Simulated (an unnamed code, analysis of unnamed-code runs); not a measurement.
# SrCl2 (Fm-3m): V_Cl, q = 0

One charge state (0) of a vacancy in SrCl2 (Fm-3m), run in a cell of 81 host atoms with 1 Cl taken out.

Calculated with the unnamed code; plane-wave PAW DFT, LDA; relaxation and single points of a defect supercell.

### 1. Starting point

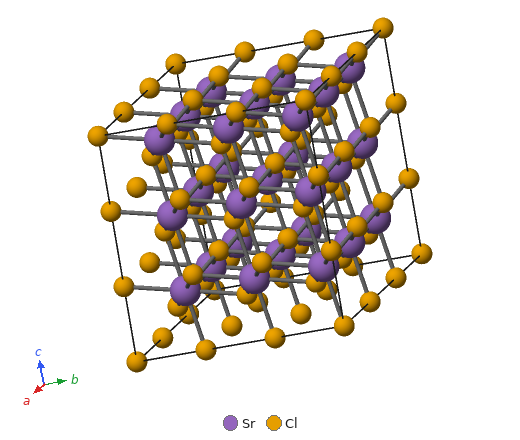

The starting structure, seen slightly off an axis (strontium purple, chlorine orange). Bonds to atoms that aren't drawn are left out. Some periodic images of atoms are drawn too.

The cell holds 80 atoms: 27 Sr and 53 Cl. Its edges and angles: a = 14.429 Å, b = 14.429 Å, c = 14.429 Å, α = 60.0°, β = 60.0°, γ = 60.0°. It derives from SrCl2 (space group Fm-3m). Nearest the centre at fractional (0.250, 0.583, 0.583): Sr24 at 2.95 Å, Sr51 at 2.95 Å, Sr48 at 2.95 Å, Sr42 at 2.95 Å, Cl26 at 3.40 Å, Cl17 at 3.40 Å, Cl23 at 3.40 Å, Cl41 at 3.40 Å.

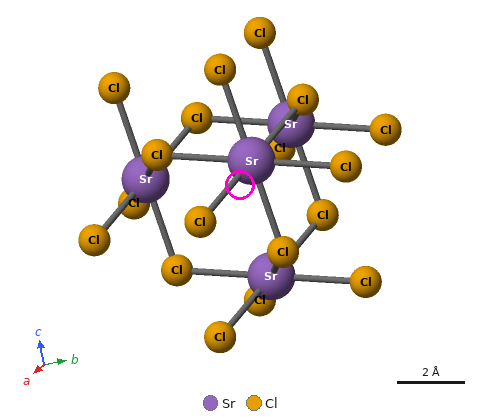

The atoms within 5 Å of the centre. A ring marks the centre wherever it is empty.

Coordinates:

```xyz
80
Lattice="0.0000 10.2029 10.2029 10.2029 0.0000 10.2029 10.2029 10.2029 0.0000" Properties=species:S:1:pos:R:3 pbc="T T T"
Sr    0.0000    0.0000    0.0000
Cl    5.1014    5.1014    5.1014
Cl    1.7005    1.7005    1.7005
Sr    3.4010    3.4010    0.0000
Cl    8.5024    8.5024    5.1014
Cl    5.1014    5.1014    1.7005
Sr    6.8019    6.8019    0.0000
Cl   11.9034   11.9034    5.1014
Cl    8.5024    8.5024    1.7005
Sr    3.4010    0.0000    3.4010
Cl    8.5024    5.1014    8.5024
Cl    5.1014    1.7005    5.1014
Sr    6.8019    3.4010    3.4010
Cl    8.5024    5.1014    5.1014
Sr   10.2029    6.8019    3.4010
Cl   15.3043   11.9034    8.5024
Cl   11.9034    8.5024    5.1014
Sr    6.8019    0.0000    6.8019
Cl   11.9034    5.1014   11.9034
Cl    8.5024    1.7005    8.5024
Sr   10.2029    3.4010    6.8019
Cl   15.3043    8.5024   11.9034
Cl   11.9034    5.1014    8.5024
Sr   13.6038    6.8019    6.8019
Cl   18.7053   11.9034   11.9034
Cl   15.3043    8.5024    8.5024
Sr    0.0000    3.4010    3.4010
Cl    5.1014    8.5024    8.5024
Cl    1.7005    5.1014    5.1014
Sr    3.4010    6.8019    3.4010
Cl    8.5024   11.9034    8.5024
Cl    5.1014    8.5024    5.1014
Sr    6.8019   10.2029    3.4010
Cl   11.9034   15.3043    8.5024
Cl    8.5024   11.9034    5.1014
Sr    3.4010    3.4010    6.8019
Cl    8.5024    8.5024   11.9034
Cl    5.1014    5.1014    8.5024
Sr    6.8019    6.8019    6.8019
Cl   11.9034   11.9034   11.9034
Cl    8.5024    8.5024    8.5024
Sr   10.2029   10.2029    6.8019
Cl   15.3043   15.3043   11.9034
Cl   11.9034   11.9034    8.5024
Sr    6.8019    3.4010   10.2029
Cl   11.9034    8.5024   15.3043
Cl    8.5024    5.1014   11.9034
Sr   10.2029    6.8019   10.2029
Cl   15.3043   11.9034   15.3043
Cl   11.9034    8.5024   11.9034
Sr   13.6038   10.2029   10.2029
Cl   18.7053   15.3043   15.3043
Cl   15.3043   11.9034   11.9034
Sr    0.0000    6.8019    6.8019
Cl    5.1014   11.9034   11.9034
Cl    1.7005    8.5024    8.5024
Sr    3.4010   10.2029    6.8019
Cl    8.5024   15.3043   11.9034
Cl    5.1014   11.9034    8.5024
Sr    6.8019   13.6038    6.8019
Cl   11.9034   18.7053   11.9034
Cl    8.5024   15.3043    8.5024
Sr    3.4010    6.8019   10.2029
Cl    8.5024   11.9034   15.3043
Cl    5.1014    8.5024   11.9034
Sr    6.8019   10.2029   10.2029
Cl   11.9034   15.3043   15.3043
Cl    8.5024   11.9034   11.9034
Sr   10.2029   13.6038   10.2029
Cl   15.3043   18.7053   15.3043
Cl   11.9034   15.3043   11.9034
Sr    6.8019    6.8019   13.6038
Cl   11.9034   11.9034   18.7053
Cl    8.5024    8.5024   15.3043
Sr   10.2029   10.2029   13.6038
Cl   15.3043   15.3043   18.7053
Cl   11.9034   11.9034   15.3043
Sr   13.6038   13.6038   13.6038
Cl   18.7053   18.7053   18.7053
Cl   15.3043   15.3043   15.3043
```

Screening for the image-charge correction: ε∞ = 3.02, ε0 = 7.80, from a response run on this crystal (DFPT, PBEsol) at that run's own cell.

The cell's shortest repeat is 14.4 Å.

Spin is on, and the cell's moment is fixed at 1 μB.

### 2. Relaxing the atoms, LDA

Random displacements of about 0.05 Å break the site symmetry at the start, so that the relaxation can reach a distorted minimum if there is one. Forces are taken at the zone centre alone. The electron count is odd, so at least one spin is unpaired; this run locks the moment at 1 μB.

q0_M1.relax_smeared/input.yaml

```yaml
crystal:
  lattice:
    - [0.0, 3.40095888, 3.40095888]
    - [3.40095888, 0.0, 3.40095888]
    - [3.40095888, 3.40095888, 0.0]
  atoms:
    - { symbol: Sr, position: [0.0, 0.0, 0.0] }
    - { symbol: Cl, position: [0.75, 0.75, 0.75] }
    - { symbol: Cl, position: [0.25, 0.25, 0.25] }
  supercell: [3, 3, 3]
  defects: [{ vacancy: 13 }]
basis:
  ecutwfc: 420
  xc_grid: 2
hamiltonian:
  xc: lda
kpoints:
  mp_grid: { grid: [1, 1, 1] }
magnetization:
  spin_polarized: true
  initial_magnetization: 1
  spin_locking: { lock_magnetization: hard }
scf:
  occupations: { method: fermi_dirac, width: 0.01 }
  max_iter: 80
output:
  forces: true
  charged_corrections: { epsilon: 3.02, static_epsilon: 7.8 }
relax:
  f_tol: 0.01
  max_steps: 80
  random_displacement: { amplitude: 0.05, seed: 7 }
checkpoint:
  write: "../q0_M1.relax_smeared.run"
  compress: false
  write_wavefunctions: true
  write_every: 100000
```

Started as:

```sh
dft run input.yaml --threads 4 --pin off --max-ram 7536MiB --backend cpu --events-out ev --progress --plain --runs-dir out
```

Numbers of over 12 decimals in the logs are rounded to 6 here.

The program printed:

```text
[... repeated set-up lines and file paths are left out, and long positions are rounded to six places ...]
Engine: dft, x86_64-unknown-linux-gnu
Pseudopotentials: kind: paw
Pseudopotential: Sr, paw, valence charge 10, recommended cutoff 420 eV (normal), Sr.paw
Pseudopotential: Cl, paw, valence charge 7, recommended cutoff 420 eV (normal), Cl.paw
Functional definition: SPW92
  exchange = slater_x
  correlation = pw_c
Crystal: 80 atoms, lattice volume = 2124.212 Å³
Basis set: ecut = 420 eV, 41391 PW (Γ), exchange–correlation on 200×200×200 points (8 copies of the dense FFT grid, shifted against one another)
Bands: 401, of which v1, the nominal top of the filled ones, is band 321 counted from 1 (320 counted from 0)
Symmetry: 1 space group operations
k-points: 1
Non-local potential: Sr, projectors of the file, l = 0: 3, l = 1: 2, l = 2: 2
Non-local potential: Cl, projectors of the file, l = 0: 2, l = 1: 2, l = 2: 2
PAW form: soft (Blöchl's): semilocal exchange-correlation on the pseudo side does not see the compensation charge
PAW frozen core: Sr, regenerated for the run's functional, and the local potential with it (the file was generated under x = pbe(κ = 0.804, μ = 0.219515), c = pbe(β = 0.066725))
PAW frozen core: Cl, regenerated for the run's functional, and the local potential with it (the file was generated under x = pbe(κ = 0.804, μ = 0.219515), c = pbe(β = 0.066725))
PAW one-centre angular grid: Sr, 110 points (default); XC on 64 Gauss nodes
PAW one-centre angular grid: Cl, 110 points (default); XC on 64 Gauss nodes
Initial density: superposition of atomic densities (chi_scale 0.1, normalization cell, long waves kept (reshape's long-wave potential 0.18 eV rms))
Starting moments: Σ|m| = 1 μB on 80 of 80 sites
Initial wavefunctions: pseudopotential atomic-orbital guess
Functional: x = slater, c = lda
SCF iter   1: F=—  HF=-148570.214630 eV  |F-HF|=—  |Δ(HF+E_count)|=         —  Δρ=2.29e-2 (↑2.29e-2 ↓2.29e-2)  dr2=8.81e1  dr2_m=2.99e-2  M=1.000 μB ∫|m|=1.025 μB  β_m=0.30  ethr=3.10e-3  ⟨swp⟩=12.0  Hψ=5100  notcnv=0  defer=6
preconditioner: auto → Resta (q_TF=auto, 2.234 Å⁻¹)  ε∞=4.2  [insulator: Δε(μ)=1.150 eV  Ē_g=9.315 eV  σ=0.010 eV  W_gap=1.00  n_scr=410 (ndim 8)  ℏωp=16.6 eV  f_vac=0.006  D(μ)=0.00/eV (n_scr^D=0)  ε∞_Penn≈4.2]
spin=Collinear: Resta preconditioning applied to the charge; magnetization (m = ρ↑ − ρ↓) channel mixes plain (no charge-response kernel on spin).
SCF iter   2: F=—  HF=-148549.991131 eV  |F-HF|=—  |Δ(HF+E_count)|=    2.02e1  Δρ=1.40e-2 (↑1.39e-2 ↓1.40e-2)  dr2=3.67e1  dr2_m=1.61e-2  M=1.000 μB ∫|m|=1.019 μB  β_m=0.55  ethr=3.10e-3  ⟨swp⟩=4.0  Hψ=1583  notcnv=0  defer=151
SCF iter   3: F=—  HF=-148534.429188 eV  |F-HF|=—  |Δ(HF+E_count)|=    1.56e1  Δρ=3.58e-3 (↑3.54e-3 ↓3.58e-3)  dr2=2.45e0  dr2_m=5.45e-4  M=1.000 μB ∫|m|=1.016 μB  β_m=0.77  ethr=3.10e-3  ⟨swp⟩=6.5  Hψ=2282  notcnv=0  defer=146
SCF iter   4: F=—  HF=-148533.584607 eV  |F-HF|=—  |Δ(HF+E_count)|=   8.45e-1  Δρ=1.36e-3 (↑1.36e-3 ↓1.31e-3)  dr2=2.04e-1  dr2_m=9.40e-5  M=1.000 μB ∫|m|=1.046 μB  β_m=0.86  ethr=3.83e-4  ⟨swp⟩=5.0  Hψ=1720  notcnv=0  defer=146
SCF iter   5: F=—  HF=-148533.566397 eV  |F-HF|=—  |Δ(HF+E_count)|=   1.82e-2  Δρ=2.74e-4 (↑2.74e-4 ↓2.60e-4)  dr2=1.01e-2  dr2_m=2.91e-5  M=1.000 μB ∫|m|=1.023 μB  β_m=0.93  ethr=3.17e-5  ⟨swp⟩=4.5  Hψ=1417  notcnv=0  defer=146
SCF iter   6: F=—  HF=-148533.573427 eV  |F-HF|=—  |Δ(HF+E_count)|=   7.03e-3  Δρ=6.20e-5 (↑6.20e-5 ↓5.84e-5)  dr2=4.23e-4  dr2_m=8.84e-6  M=1.000 μB ∫|m|=1.022 μB  β_m=0.96  ethr=1.58e-6  ⟨swp⟩=4.0  Hψ=1008  notcnv=0  defer=146
SCF iter   7: F=—  HF=-148533.573837 eV  |F-HF|=—  |Δ(HF+E_count)|=   4.11e-4  Δρ=2.08e-5 (↑1.95e-5 ↓2.08e-5)  dr2=4.44e-5  dr2_m=2.56e-7  M=1.000 μB ∫|m|=1.021 μB  β_m=0.95  ethr=6.60e-8  ⟨swp⟩=2.0  Hψ=1207  notcnv=0  defer=146
SCF iter   8: F=-148533.573851 eV  HF=-148533.573852 eV  |F-HF|=5.07e-7  |Δ(HF+E_count)|=   1.45e-5  Δρ=4.95e-6 (↑4.95e-6 ↓4.58e-6)  dr2=2.41e-6  dr2_m=7.68e-9  M=1.000 μB ∫|m|=1.021 μB  ethr=3.90e-10  ⟨swp⟩=3.0  Hψ=2869  notcnv=0
SCF 1 converged in 8 iterations: F = -148533.573851 eV  dr2 = 2.41e-6
  greatest PAW one-centre occupation: 0.987 electrons in one spin orbital (limit 2), on the Sr atom at site 23 (counted from 0), in its partial waves of l = 0
relax step   1: F+E_penalty+E_count = -148533.57385105 eV  Δ(F+E_penalty+E_count) = +0.000e0 eV  max|allowed force component| = 3.357e-1 eV/Å  Δτ_max = 0.0000 Å  (8 SCF iters, dr2 threshold 2.50e-6 eV, accepted)
[... the SCF cycles and remarks between the steps are left out from here to the last step ...]
relax step   2: F+E_penalty+E_count = -148533.90411545 eV  Δ(F+E_penalty+E_count) = -3.303e-1 eV  max|allowed force component| = 1.732e-1 eV/Å  Δτ_max = 0.1055 Å  (6 SCF iters, dr2 threshold 7.05e-6 eV, accepted)
relax step   3: F+E_penalty+E_count = -148533.97088441 eV  Δ(F+E_penalty+E_count) = -6.677e-2 eV  max|allowed force component| = 4.789e-3 eV/Å  Δτ_max = 0.0387 Å  (6 SCF iters, dr2 threshold 1.88e-6 eV, accepted)
iter 1 solved again at ethr=5.07e-11 eV; its pass at ethr=3.10e-3 eV (dr2=3.25e-7 eV) is discarded
SCF iter   1: F=—  HF=-148533.970884 eV  |F-HF|=—  |Δ(HF+E_count)|=         —  Δρ=1.68e-6 (↑1.68e-6 ↓1.68e-6)  dr2=3.25e-7  dr2_m=8.10e-11  M=1.000 μB ∫|m|=1.022 μB  β_m=0.30  ethr=5.07e-11  ⟨swp⟩=1.0  Hψ=2232  notcnv=0  defer=146
SCF iter   2: F=—  HF=-148533.970884 eV  |F-HF|=—  |Δ(HF+E_count)|=   1.04e-8  Δρ=1.15e-6 (↑1.15e-6 ↓1.15e-6)  dr2=1.69e-7  dr2_m=5.19e-11  M=1.000 μB ∫|m|=1.022 μB  β_m=0.64  ethr=5.07e-11  ⟨swp⟩=1.0  Hψ=656  notcnv=0  defer=146
SCF iter   3: F=-148533.970884 eV  HF=-148533.970884 eV  |F-HF|=7.19e-9  |Δ(HF+E_count)|=   6.82e-8  Δρ=2.66e-7 (↑2.64e-7 ↓2.66e-7)  dr2=1.52e-8  dr2_m=4.21e-12  M=1.000 μB ∫|m|=1.022 μB  ethr=1.56e-11  ⟨swp⟩=3.5  Hψ=2039  notcnv=0
SCF 4 converged in 3 iterations: F = -148533.970884 eV  dr2 = 1.52e-8
relax step   4: F+E_penalty+E_count = -148533.97088448 eV  Δ(F+E_penalty+E_count) = -7.017e-8 eV  max|allowed force component| = 4.802e-3 eV/Å  Δτ_max = 0.0000 Å  (3 SCF iters, accepted)
NSCF: frozen V_eff on 1 k-points
the band table was solved once a step of the walk had ended and its energy, with any forces and stress, was formed, with the checks that follow a solve (3520 applications of the Hamiltonian). They found nothing against the state; [...]
SCF converged after 3 iterations
Magnetization: 1.0000 μB (321.0000 up, 320.0000 down)
Absolute magnetization: 1.0210 μB (∫|ρ↑−ρ↓|, with the PAW one-centre terms)
Spin contamination: 0.0007 ħ² per cell (⟨S²⟩ above its minimum at these occupations)
Per-site moments (μB) at R_I (Å): [(0.00052267, 1.211914), (0.000263049, 1.215225), (0.000107686, 1.214927), [... 77 left out ...]
Free energy (F): -148533.970884 eV
Harris-Foulkes:  -148533.970884 eV  (|F-HF|=7.19e-9)
Internal energy: -148533.970884 eV  (E = F + TS)
E sigma→0 (E₀):  -148533.970884 eV
Fermi energy:    7.977343 (↑ 8.272348, ↓ 5.794100) eV
--- Per-component energies (eV) ---
  E_band       = -3700.601685
  E_kinetic    = 15221.696279
  E_local      = -31025.603288  (includes V_loc(G=0)·N_el)
  E_nonlocal   = 7166.833263
  E_hartree    = 8436.327181
  E_xc         = -10284.720800
  E_vxc        = -10856.445356  (∫ρ·V_xc dr)
  E_paw        = -103262.735913  (= ΣΔE_a)
  E_vpaw       = -1079.742104  (= ΣTr[D̂ρ^β])
  E_aug_tail   = 0.005239  (compensation charges beyond the density's cutoff)
  E_ewald      = -34803.810564
  E_core_change = 18.037718  (= ΣΔE_core)
  E_smearing   = -0.000000  (= −TS)
  E_closure    = -0.000000  (closes the sum)
  Σ components = -148533.970884   (vs F -148533.970884, Δ=0.00e0)
--- Forces (eV/Å), atoms counted from 1 ---
  atom   1  Sr    -0.00078220     0.00215939     0.00091737
  atom   2  Cl    -0.00030940    -0.00127949    -0.00370516
  [... 14 atoms left out ...]
  atom  17  Cl    -0.00176407     0.00040927    -0.00108316
  [... 5 atoms left out ...]
  atom  23  Cl    -0.00062796    -0.00208388     0.00292527
  atom  24  Sr    -0.00027756    -0.00108473    -0.00146725
  [... 1 atom left out ...]
  atom  26  Cl    -0.00014459    -0.00209191     0.00015785
  [... 14 atoms left out ...]
  atom  41  Cl    -0.00016067    -0.00181965    -0.00055583
  atom  42  Sr     0.00069614     0.00340981    -0.00082484
  [... 1 atom left out ...]
  atom  44  Cl     0.00206111     0.00443084    -0.00213478
  [... 3 atoms left out ...]
  atom  48  Sr    -0.00231779    -0.00071997     0.00401781
  [... 1 atom left out ...]
  atom  50  Cl     0.00078773    -0.00137267     0.00179742
  atom  51  Sr     0.00157099     0.00077830    -0.00349167
  [... 29 atoms left out ...]
  max |Σ_I F_I| component: 3.38e-6 eV/Å
--- Band table (eV) ---
  k-point 0 ↑: bands = ["-28.9939", "-28.9916", "-28.9914", "-28.9910", [... 393 left out ...] "10.8323", "10.8325", "10.8912", "10.8922"]
  k-point 0 ↓: bands = ["-28.9933", "-28.9911", "-28.9908", "-28.9905", [... 393 left out ...] "10.8554", "10.8558", "10.9033", "10.9042"]
--- Relaxed structure (4 steps of the walk, 4 accepted, 0 SCFs on fresh bases) ---
  F+E_penalty+E_count = -148533.97088448 eV   max|allowed force component| = 4.802e-3 eV/Å
  atoms:
    - { symbol: Sr, position: [-3.1863012552788673e-7, 0.000116, -0.000140] }
    - { symbol: Cl, position: [0.249972, 0.250276, 0.249844] }
    [... 14 atoms left out ...]
    - { symbol: Cl, position: [0.085982, 0.419836, 0.747066] }
    [... 5 atoms left out ...]
    - { symbol: Cl, position: [0.085885, 0.747184, 0.419685] }
    - { symbol: Sr, position: [-0.000732, 0.667018, 0.666850] }
    [... 1 atom left out ...]
    - { symbol: Cl, position: [0.086134, 0.747249, 0.747023] }
    [... 14 atoms left out ...]
    - { symbol: Cl, position: [0.413687, 0.419684, 0.419553] }
    - { symbol: Sr, position: [0.333226, 0.333144, 0.666735] }
    [... 1 atom left out ...]
    - { symbol: Cl, position: [0.413578, 0.419919, 0.746777] }
    [... 3 atoms left out ...]
    - { symbol: Sr, position: [0.333157, 0.666944, 0.333047] }
    [... 1 atom left out ...]
    - { symbol: Cl, position: [0.413616, 0.747297, 0.419472] }
    - { symbol: Sr, position: [0.333374, 0.667135, 0.666625] }
    [... 29 atoms left out ...]
```

The job ended after 83 s (4 threads of Intel Xeon Platinum 8488C (Sapphire Rapids), shared host; peak memory 4.5 GiB; 5.4 min of CPU time).

Step by step:

```csv
step,energy less that of the first step (eV),largest force component (eV/Å)
1,0.0000,0.3357
2,-0.3303,0.1732
3,-0.3970,0.0048
4,-0.3970,0.0048
```

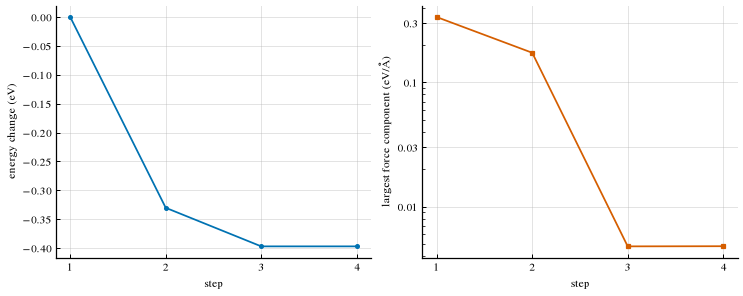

Energy and largest force along the relaxation.

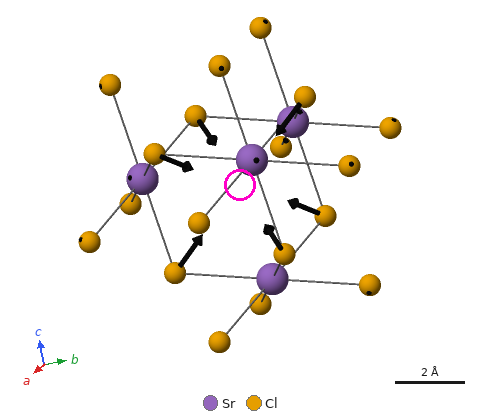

Displacements in the relaxation from the typed sites near the centre, exaggerated, the mean shift taken out; the longest in the cell stands for 0.06 Å. A ring marks the centre wherever it is empty.

The atoms that moved most (Å, from the sites as typed, ahead of the random displacement, the mean shift of all atoms taken out):

| atom | dx | dy | dz | length |
| --- | --- | --- | --- | --- |
| Cl44 | -0.001 | -0.062 | 0.001 | 0.062 |
| Cl26 | -0.060 | 0.001 | 0.000 | 0.060 |
| Cl23 | 0.001 | 0.059 | -0.003 | 0.059 |
| Cl17 | 0.001 | -0.001 | 0.059 | 0.059 |
| Cl50 | 0.000 | 0.000 | -0.059 | 0.059 |
| Cl41 | 0.059 | 0.001 | 0.000 | 0.059 |
| Cl79 | -0.019 | 0.000 | 0.000 | 0.019 |
| Cl34 | 0.001 | -0.018 | 0.000 | 0.018 |

The largest force component ends at 0.0048 eV/Å, within the tolerance of 0.01 eV/Å. The energy fell by 0.40 eV, counted from the randomly displaced start.

The atoms nearest to the centre after the run:

```csv
atom,distance (Å)
Sr42,2.948
Sr48,2.949
Sr51,2.951
Sr24,2.954
Cl44,3.337
Cl41,3.341
Cl17,3.342
Cl50,3.342
Cl26,3.343
Cl23,3.344
```

[end of part 1 of 2]

[Logs are printed without paths, hosts, clocks, repeated set-up lines and the standing remarks that a program may print on its own settings, such as how far it seeks lower states.]

[Hosts, paths, dates, database ids (printed as entryN), source tags and the programs' standing remarks are cut or masked in the printed files.]

[A defect's name tells the site on which it was built; relaxed atoms can leave that site.]

[For some hosts the program warned that the k-mesh of the response run may be too coarse for force constants and the static dielectric constant; such warnings are not shown here.]
